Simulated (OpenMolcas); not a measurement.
Multiconfigurational calculation for Kr²⁺

- system: Kr²⁺.
- method: state-averaged MS-RASPT2, IPEA shift 0.5, imaginary shift 0.1 hartree, active space 6 electrons in the shells 4s 4p 4d; RAS3 4d with at most 2 electrons, basis ANO-RCC-VTZP, DKH4 scalar Hamiltonian, spin-orbit coupling by RASSI with atomic mean-field integrals (OpenMolcas)

## Input file
```
&GATEWAY
Coord
1

Kr 0.0 0.0 0.0
Basis=ANO-RCC-VTZP
Group=XYZ
NoMove
AngMom=0.0 0.0 0.0
AMFI
&SEWARD
Relativistic=R04O02
&RASSCF
FileOrb=start.orb
Symmetry=1
Spin=3
nActEl=6 0 0
Inactive=8 6
Ras2=1 3
CIRoot=3 3 1
SDav=3
CIMx=300
Iter=120 100
PrWF=0.3
OrbListing=Nothing
MaxOrb=0
Atom
>>> COPY $Project.JobIph JOBPRE
&RASSCF
FileOrb=start.orb
Symmetry=1
Spin=3
nActEl=6 0 2
Inactive=8 6
Ras2=1 3
Ras3=5 0
CIRoot=3 3 1
SDav=333
CIMx=300
Iter=120 100
PrWF=0.3
OrbListing=Nothing
MaxOrb=0
Thrs=2.0e-7 1.0e-1 5.0e-4
Atom
>>> COPY $Project.JobIph JOB001
&RASSCF
FileOrb=start.orb
Symmetry=1
Spin=1
nActEl=6 0 2
Inactive=8 6
Ras2=1 3
Ras3=5 0
CIRoot=19 19 1
SDav=292
CIMx=300
Iter=120 100
PrWF=0.3
OrbListing=Nothing
MaxOrb=0
Thrs=2.0e-7 1.0e-1 5.0e-4
Atom
CIOnly
>>> COPY $Project.JobIph JOB002
&RASSCF
FileOrb=start.orb
Symmetry=2
Spin=3
nActEl=6 0 2
Inactive=8 6
Ras2=1 3
Ras3=5 0
CIRoot=3 3 1
SDav=378
CIMx=300
Iter=120 100
PrWF=0.3
OrbListing=Nothing
MaxOrb=0
Thrs=2.0e-7 1.0e-1 5.0e-4
Atom
>>> COPY $Project.JobIph JOB003
&RASSCF
FileOrb=start.orb
Symmetry=2
Spin=1
nActEl=6 0 2
Inactive=8 6
Ras2=1 3
Ras3=5 0
CIRoot=15 15 1
SDav=268
CIMx=300
Iter=120 100
PrWF=0.3
OrbListing=Nothing
MaxOrb=0
Thrs=2.0e-7 1.0e-1 5.0e-4
Atom
CIOnly
>>> COPY $Project.JobIph JOB004
&RASSI
NrOfJobIphs=4 3 7 3 3
1 2 3
1 2 3 4 5 6 7
1 2 3
1 2 3
IphNames
JOB001
JOB002
JOB003
JOB004
EJob
SpinOrbit
DIPRint=1.0
SOCoupling=1000.0
Subsets=2
MEES
Property=10
'ANGMOM' 1 'ANGMOM' 2 'ANGMOM' 3 'MLTPL  1' 1 'MLTPL  1' 2 'MLTPL  1' 3
'AMFI' 1 'AMFI' 2 'AMFI' 3 'MLTPL  2' 6
SOProperty=3
'ANGMOM' 1 'ANGMOM' 2 'ANGMOM' 3
>>> COPY JOB001 $Project.JobIph
&CASPT2
Multistate=3 1 2 3
Frozen=8 6
IPEA=0.5
Imaginary=0.1
MaxIter=60
WThr=0.0 0.3 0.05
PrWF=0.5
NoMix
>>> COPY JOB002 $Project.JobIph
&CASPT2
Multistate=7 1 2 3 4 5 6 7
Frozen=8 6
IPEA=0.5
Imaginary=0.1
MaxIter=60
WThr=0.0 0.3 0.05
PrWF=0.5
NoMix
>>> COPY JOB003 $Project.JobIph
&CASPT2
Multistate=3 1 2 3
Frozen=8 6
IPEA=0.5
Imaginary=0.1
MaxIter=60
WThr=0.0 0.3 0.05
PrWF=0.5
NoMix
>>> COPY JOB004 $Project.JobIph
&CASPT2
Multistate=3 1 2 3
Frozen=8 6
IPEA=0.5
Imaginary=0.1
MaxIter=60
WThr=0.0 0.3 0.05
PrWF=0.5
NoMix
```

The file start.orb holds starting orbitals from an earlier step. A driver script formed the levels outside the program, from RASSI's spin-orbit matrix and the CASPT2 energies (for multi-state variants, the effective Hamiltonian), averaged over the components of each term or state. The log and the time are those of the CASPT2 step.

Hardware: 1 CPU thread, shared host.

Command:
```bash
OMP_NUM_THREADS=1 MOLCAS_MEM=2252 MOLCAS_PROJECT=a pymolcas a.inp > a.log  # once for each step of the input, in one work folder
```

## Output (extracts)
```
--- CASPT2 ---
Orbital specifications:
      -----------------------

      Symmetry species                           1   2
                                                ag  au
      Frozen orbitals                            8   6
      Inactive orbitals                          0   0
      Active orbitals                            6   3
      Secondary orbitals                         7  13
      Deleted orbitals                           0   0
      Number of basis functions                 21  22
Type of calculation                        MS-CASPT2
      Fock operator                              state-specific
      IPEA shift                                 0.50
      Real shift                                 0.00
      Imaginary shift                            0.10
      The input orbitals will be transformed to quasi-canonical
Reference energy:       -2787.0142771789
      E2 (Non-variational):      -0.0461352017
      Shift correction:          -0.0000380423
      E2 (Variational):          -0.0461732440
      Total energy:           -2787.0604504229
      Residual norm:              0.0000002691
      Reference weight:           0.98803
      Contributions to the CASPT2 correlation energy
      Active & Virtual Only:         -0.0461352017
      One Inactive Excited:           0.0000000000
      Two Inactive Excited:           0.0000000000
Reference energy:       -2787.0142771788
      E2 (Non-variational):      -0.0461303772
      Shift correction:          -0.0000380008
      E2 (Variational):          -0.0461683780
      Total energy:           -2787.0604455568
      Residual norm:              0.0000002691
      Reference weight:           0.98804
      Contributions to the CASPT2 correlation energy
      Active & Virtual Only:         -0.0461303772
      One Inactive Excited:           0.0000000000
      Two Inactive Excited:           0.0000000000
::    CASPT2 Root  1     Total energy:  -2787.06045042
::    CASPT2 Root  2     Total energy:  -2787.06044556
::    CASPT2 Root  3     Total energy:  -2787.06044814
::    MS-CASPT2 Root  1     Total energy:  -2787.06045042
::    MS-CASPT2 Root  2     Total energy:  -2787.06044814
::    MS-CASPT2 Root  3     Total energy:  -2787.06044556
--- CASPT2 ---
Orbital specifications:
      -----------------------

      Symmetry species                           1   2
                                                ag  au
      Frozen orbitals                            8   6
      Inactive orbitals                          0   0
      Active orbitals                            6   3
      Secondary orbitals                         7  13
      Deleted orbitals                           0   0
      Number of basis functions                 21  22
Type of calculation                        MS-CASPT2
      Fock operator                              state-specific
      IPEA shift                                 0.50
      Real shift                                 0.00
      Imaginary shift                            0.10
      The input orbitals will be transformed to quasi-canonical
Reference energy:       -2786.9521613096
      E2 (Non-variational):      -0.0522133927
      Shift correction:          -0.0000497237
      E2 (Variational):          -0.0522631165
      Total energy:           -2787.0044244261
      Residual norm:              0.0000003835
      Reference weight:           0.98540
      Contributions to the CASPT2 correlation energy
      Active & Virtual Only:         -0.0522133927
      One Inactive Excited:           0.0000000000
      Two Inactive Excited:           0.0000000000
Reference energy:       -2786.9521613096
      E2 (Non-variational):      -0.0522056345
      Shift correction:          -0.0000496789
      E2 (Variational):          -0.0522553135
      Total energy:           -2787.0044166231
      Residual norm:              0.0000003835
      Reference weight:           0.98541
      Contributions to the CASPT2 correlation energy
      Active & Virtual Only:         -0.0522056345
      One Inactive Excited:           0.0000000000
      Two Inactive Excited:           0.0000000000
::    CASPT2 Root  1     Total energy:  -2787.00442443
::    CASPT2 Root  2     Total energy:  -2787.00441662
::    CASPT2 Root  3     Total energy:  -2787.00442224
::    CASPT2 Root  4     Total energy:  -2787.00441234
::    CASPT2 Root  5     Total energy:  -2787.00422714
::    CASPT2 Root  6     Total energy:  -2786.92187927
::    CASPT2 Root  7     Total energy:  -2785.89032221
::    MS-CASPT2 Root  1     Total energy:  -2787.00443122
::    MS-CASPT2 Root  2     Total energy:  -2787.00441939
::    MS-CASPT2 Root  3     Total energy:  -2787.00441551
::    MS-CASPT2 Root  4     Total energy:  -2787.00441232
::    MS-CASPT2 Root  5     Total energy:  -2787.00423746
::    MS-CASPT2 Root  6     Total energy:  -2786.92206400
::    MS-CASPT2 Root  7     Total energy:  -2785.89012435
--- CASPT2 ---
Orbital specifications:
      -----------------------

      Symmetry species                           1   2
                                                ag  au
      Frozen orbitals                            8   6
      Inactive orbitals                          0   0
      Active orbitals                            6   3
      Secondary orbitals                         7  13
      Deleted orbitals                           0   0
      Number of basis functions                 21  22
Type of calculation                        MS-CASPT2
      Fock operator                              state-specific
      IPEA shift                                 0.50
      Real shift                                 0.00
      Imaginary shift                            0.10
      The input orbitals will be transformed to quasi-canonical
Reference energy:       -2786.4915271222
      E2 (Non-variational):      -0.0440652280
      Shift correction:          -0.0000544297
      E2 (Variational):          -0.0441196578
      Total energy:           -2786.5356467800
      Residual norm:              0.0000005900
      Reference weight:           0.98719
      Contributions to the CASPT2 correlation energy
      Active & Virtual Only:         -0.0440652280
      One Inactive Excited:           0.0000000000
      Two Inactive Excited:           0.0000000000
Reference energy:       -2786.4915271222
      E2 (Non-variational):      -0.0440650728
      Shift correction:          -0.0000544208
      E2 (Variational):          -0.0441194935
      Total energy:           -2786.5356466157
      Residual norm:              0.0000005900
      Reference weight:           0.98719
      Contributions to the CASPT2 correlation energy
      Active & Virtual Only:         -0.0440650728
      One Inactive Excited:           0.0000000000
      Two Inactive Excited:           0.0000000000
::    CASPT2 Root  1     Total energy:  -2786.53564678
::    CASPT2 Root  2     Total energy:  -2786.53564662
::    CASPT2 Root  3     Total energy:  -2786.53564648
::    MS-CASPT2 Root  1     Total energy:  -2786.53564678
::    MS-CASPT2 Root  2     Total energy:  -2786.53564662
::    MS-CASPT2 Root  3     Total energy:  -2786.53564648
--- CASPT2 ---
Orbital specifications:
      -----------------------

      Symmetry species                           1   2
                                                ag  au
      Frozen orbitals                            8   6
      Inactive orbitals                          0   0
      Active orbitals                            6   3
      Secondary orbitals                         7  13
      Deleted orbitals                           0   0
      Number of basis functions                 21  22
Type of calculation                        MS-CASPT2
      Fock operator                              state-specific
      IPEA shift                                 0.50
      Real shift                                 0.00
      Imaginary shift                            0.10
      The input orbitals will be transformed to quasi-canonical
Reference energy:       -2786.3396297675
      E2 (Non-variational):      -0.0656554966
      Shift correction:          -0.0001085821
      E2 (Variational):          -0.0657640787
      Total energy:           -2786.4053938462
      Residual norm:              0.0000001489
      Reference weight:           0.97738
      Contributions to the CASPT2 correlation energy
      Active & Virtual Only:         -0.0656554966
      One Inactive Excited:           0.0000000000
      Two Inactive Excited:           0.0000000000
Reference energy:       -2786.3396297675
      E2 (Non-variational):      -0.0656555342
      Shift correction:          -0.0001085835
      E2 (Variational):          -0.0657641177
      Total energy:           -2786.4053938852
      Residual norm:              0.0000001489
      Reference weight:           0.97738
      Contributions to the CASPT2 correlation energy
      Active & Virtual Only:         -0.0656555342
      One Inactive Excited:           0.0000000000
      Two Inactive Excited:           0.0000000000
::    CASPT2 Root  1     Total energy:  -2786.40539385
::    CASPT2 Root  2     Total energy:  -2786.40539389
::    CASPT2 Root  3     Total energy:  -2786.40540217
::    MS-CASPT2 Root  1     Total energy:  -2786.40540217
::    MS-CASPT2 Root  2     Total energy:  -2786.40539389
::    MS-CASPT2 Root  3     Total energy:  -2786.40539385
```

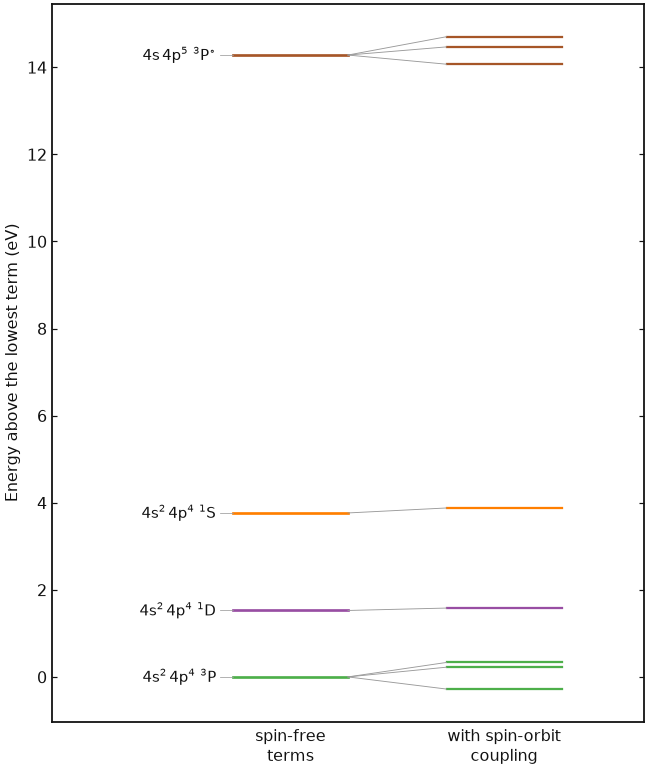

**Figure 1.** Terms of Kr²⁺ (krypton, Z = 36) without and with spin-orbit coupling; the J values are left off. 4s² 4p⁴ ³P (at 0) splits over 0.611 eV into J = 2, 1, 0 from the bottom up (inverted); 4s² 4p⁴ ¹D (at 1.53 eV) gives the one level J = 2; 4s² 4p⁴ ¹S (at 3.77 eV) gives the one level J = 0; 4s 4p⁵ ³P° (at 14.3 eV) splits over 0.632 eV into J = 2, 1, 0 from the bottom up (inverted). The ground level lies 0.279 eV below the lowest term.

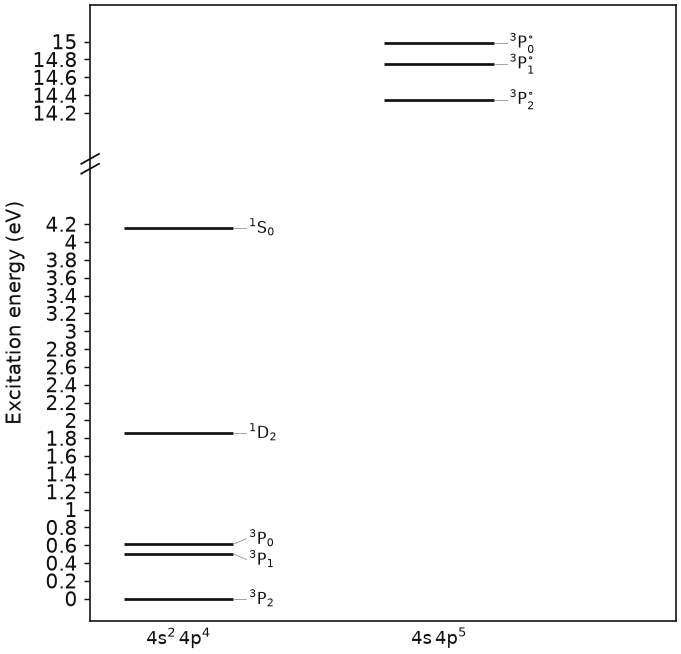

**Figure 2.** Level diagram of Kr²⁺. The lowest level is 4s² 4p⁴ ³P₂. The first excited level, 4s² 4p⁴ ³P₁, lies at 0.502 eV. The ground term spreads over 0.611 eV in the order J = 2, 1, 0, an inverted multiplet. Among those computed, the lowest level of opposite parity, 4s 4p⁵ ³P°₂, is at 14.3 eV. The leading LS term holds 98 % of a level on average. The ground level has g = 1.486. Spin-orbit coupling puts the ground level 0.279 eV below the lowest spin-free term.

```
Configuration  Level  E (eV)
      4s² 4p⁴    ³P₂       0
      4s² 4p⁴    ³P₁  0.5024
      4s² 4p⁴    ³P₀  0.6112
      4s² 4p⁴    ¹D₂   1.860
      4s² 4p⁴    ¹S₀   4.158
       4s 4p⁵   ³P°₂   14.35
       4s 4p⁵   ³P°₁   14.75
       4s 4p⁵   ³P°₀   14.98
```

## Key numbers

- outcome: converged
- lowest level: 4s² 4p⁴ ³P₂
- first excited level: 4s² 4p⁴ ³P₁, 4,052 cm⁻¹ (measured: 4,548)
- energy of the lowest spin-free term: −2787.06045 hartree
- energy of the lowest spin-orbit level: −2787.07070 hartree
- CASPT2 correlation energy: −0.0462 hartree
- largest spread among components of a term: 45.3 cm⁻¹
- lowest reference weight: 0.967
- wall time: 6 s

## Notes

To bear in mind: extra active shells serve correlation only, their own levels not computed; only configurations of the active space are included.
